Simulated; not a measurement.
# Single-point calculation, with input and output: MgO

MgO (Fm-3m, 2 atoms in the cell), computed with DFT, PBE, plane waves, PAW, no spin polarisation.

The structure derives from an entry of the Crystallography Open Database. Some settings of this run were made unusual or wrong on purpose. Figures and captions count atoms from 1; the log counts them from 0 in places.

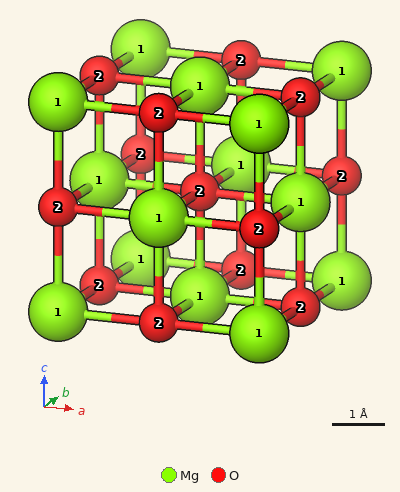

Fig. 1: The structure (ball-and-stick view of the cell 4 times as large as that of the calculation, set on its symmetry axes, seen slightly off an axis; atoms are numbered from 1 in the order of the input). An atom can appear more than once, as a periodic image. Near neighbours in the periodic cell (some may lie outside the picture): Mg has 6 O at 2.11 Å; O has 6 Mg at 2.11 Å.

Input
```yaml
crystal:
  lattice:
    - [0.0, 2.111, 2.111]
    - [2.111, 0.0, 2.111]
    - [2.111, 2.111, 0.0]
  atoms:
    - { symbol: Mg, position: [0.0, 0.0, 0.0] }
    - { symbol: O, position: [0.5, 0.5, 0.5] }
hamiltonian:
  xc: pbe
  pseudopotentials: { kind: paw }
basis:
  ecutwfc: 420
kpoints:
  mp_grid: { grid: [8, 8, 8] }
scf:
  occupations: { method: fermi_dirac, width: 0.1 }
  lower_state_search: "off"
  n_extra_bands: 1
  max_iter: 50
output:
  forces: true
  stress: true
```

Launch command:
```bash
dft run input.yaml --threads 2 --pin off --max-ram 5120MiB --backend cpu --events-out ev --progress --plain --runs-dir out
```

The program's output
```
scf.n_extra_bands = 1 over 8 filled bands (N_el = 16.0): the run solves 9 bands
Engine: dft, aarch64-unknown-linux-gnu
Pseudopotentials: kind: paw
Pseudopotential: Mg, paw, valence charge 10, recommended cutoff 420 eV (normal), Mg.paw
Pseudopotential: O, paw, valence charge 6, recommended cutoff 420 eV (normal), O.paw
Functional definition: PBE
  parameter kappa = 0.804
  parameter beta = 0.06672455060314922
  exchange = pbe_x(kappa = kappa, mu = beta*pi^2/3)
  correlation = pbe_c(beta = beta)
Crystal: 2 atoms, lattice volume = 18.815 Å³
Basis set: ecut = 420 eV, 339 PW (Γ), exchange–correlation on 40×40×40 points (8 copies of the dense FFT grid, shifted against one another)
Bands: 9, of which v1, the nominal top of the filled ones, is band 8 counted from 1 (7 counted from 0)
Symmetry: 48 space group operations
Space group: Fm-3m (ITA 225), of the structure as read, at distance tolerance 2.7e-5 Å
k-points: 29 of 512
Non-local potential: Mg, projectors of the file, l = 0: 3, l = 1: 2, l = 2: 1
Non-local potential: O, projectors of the file, l = 0: 2, l = 1: 2, l = 2: 1
PAW form: soft (Blöchl's): semilocal exchange-correlation on the pseudo side does not see the compensation charge
PAW one-centre angular grid: Mg, 110 points (default); XC on 64 Gauss nodes
PAW one-centre angular grid: O, 110 points (default); XC on 64 Gauss nodes
Initial density: superposition of atomic densities (neutral atoms: chi_scale 0, normalization atom), corrected by the library's trained network
Initial wavefunctions: pseudopotential atomic-orbital guess
Functional: x = pbe(κ = 0.804, μ = 0.2195149727645171), c = pbe(β = 0.06672455060314922)
SCF iter   1: F=—  HF=-2494.133481 eV  |F-HF|=—  |Δ(HF+E_count)|=         —  Δρ=5.53e-4  dr2=6.86e-6  ethr=1.77e-3  ⟨swp⟩=4.9  Hψ=1508  notcnv=0
preconditioner: auto → none  [insulator: Δε(μ)=4.674 eV  Ē_g=14.562 eV  σ=0.100 eV  W_gap=1.00  n_scr=8 (ndim 8)  ℏωp=24.2 eV  f_vac=0.000  D(μ)=0.00/eV (n_scr^D=0)  ε∞_Penn≈3.8]
SCF iter   2: F=—  HF=-2494.134174 eV  |F-HF|=—  |Δ(HF+E_count)|=   6.92e-4  Δρ=3.55e-4  dr2=7.96e-6  ethr=4.29e-8  ⟨swp⟩=3.7  Hψ=934  notcnv=0
SCF iter   3: F=—  HF=-2494.134195 eV  |F-HF|=—  |Δ(HF+E_count)|=   2.12e-5  Δρ=1.92e-4  dr2=1.15e-6  ethr=4.29e-8  ⟨swp⟩=3.0  Hψ=484  notcnv=0
SCF iter   4: F=—  HF=-2494.134210 eV  |F-HF|=—  |Δ(HF+E_count)|=   1.52e-5  Δρ=6.65e-5  dr2=2.74e-7  ethr=7.18e-9  ⟨swp⟩=2.0  Hψ=488  notcnv=0
iter 5 did not close the SCF: its close was put off for the readings that it lacked (scf_convergence_deferred on its scf_iter line)
SCF iter   5: F=-2494.134212 eV  HF=-2494.134212 eV  |F-HF|=2.34e-8  |Δ(HF+E_count)|=   1.89e-6  Δρ=1.90e-5  dr2=2.89e-8  ethr=1.71e-9  ⟨swp⟩=2.0  Hψ=377  notcnv=0
SCF iter   6: F=-2494.134212 eV  HF=-2494.134212 eV  |F-HF|=6.68e-11  |Δ(HF+E_count)|=   4.38e-9  Δρ=1.83e-6  dr2=3.20e-10  ethr=1.81e-10  ⟨swp⟩=2.0  Hψ=953  notcnv=0
SCF 1 converged in 6 iterations: F = -2494.134212 eV  dr2 = 3.20e-10
  greatest PAW one-centre occupation: 1.000 electrons in one spin orbital (limit 2), on the Mg atom at site 0 (counted from 0), in its partial waves of l = 0
```

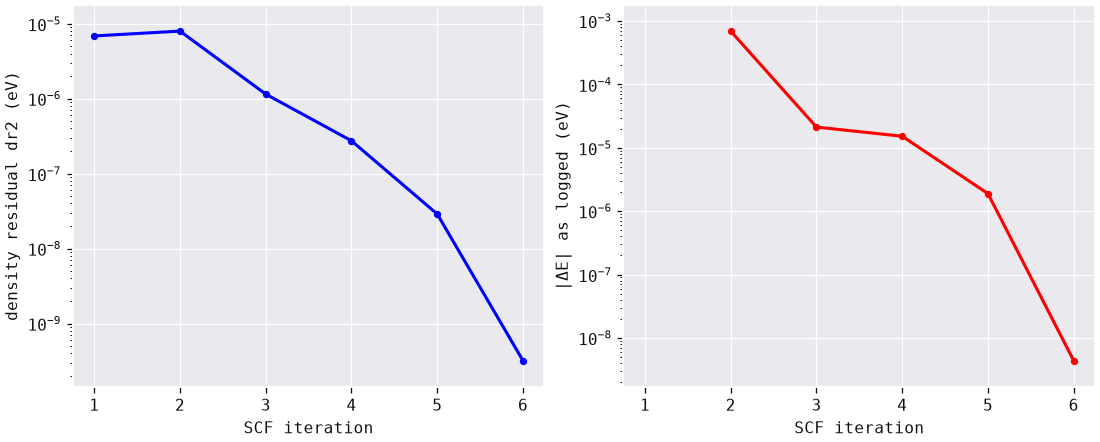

Fig. 2: Convergence of the self-consistent field: density residual dr2 and size of the energy change against the SCF iteration. The residual falls almost steadily, with no more than small rises.

```
SCF converged after 6 iterations
Free energy (F): -2494.134212 eV
Harris-Foulkes:  -2494.134212 eV  (|F-HF|=6.68e-11)
Internal energy: -2494.134212 eV  (E = F + TS)
E sigma→0 (E₀):  -2494.134212 eV
Fermi energy:    10.515751 eV
--- Per-component energies (eV) ---
  E_band       = -294.012213
  E_kinetic    = 255.648485
  E_local      = -1606.870100  (includes V_loc(G=0)·N_el)
  E_nonlocal   = 142.797649
  E_hartree    = 555.947522
  E_xc         = -105.227999
  E_vxc        = -134.846609  (∫ρ·V_xc dr)
  E_paw        = -450.100586  (= ΣΔE_a)
  E_vpaw       = -62.638758  (= ΣTr[D̂ρ^β])
  E_aug_tail   = 0.002519  (compensation charges beyond the density's cutoff)
  E_ewald      = -1286.331702
  E_smearing   = -0.000000  (= −TS)
  E_closure    = 0.000000  (closes the sum)
  Σ components = -2494.134212   (vs F -2494.134212, Δ=0.00e0)
--- Forces (eV/Å), atoms counted from 1 ---
  atom   1  Mg    -0.00000000     0.00000000     0.00000000
  atom   2  O      0.00000000     0.00000000     0.00000000
  max |Σ_I F_I| component: 1.43e-29 eV/Å
--- Stress (GPa, compression-positive) ---
        3.506408       0.000000      -0.000000
        0.000000       3.506408       0.000000
        0.000000       0.000000       3.506408
  P = ⅓ Tr σ = 3.5064 GPa (35.064 kbar)
```

Outcome

```csv
quantity,value
outcome,converged
space group (tolerance 0.01 Å),Fm-3m (225)
electrons treated,16
free energy,−2494.1342 eV
Fermi energy,10.516 eV
pressure,3.51 GPa
largest force (length of the vector),under 0.001 eV/Å
hardware,"2 threads of Arm Neoverse V1, 24 GiB of memory available, shared host"
peak memory,0.24 GiB
```

Some settings of this run were drawn to be unusual or wrong. It converged; results that depend on the unusual settings are not reference values.

Cost: the run behind this (2 atoms in its input) took 0.4 s (wall time) on 2 threads of Arm Neoverse V1. The machine was shared, so the time is rough. The program was a development build.
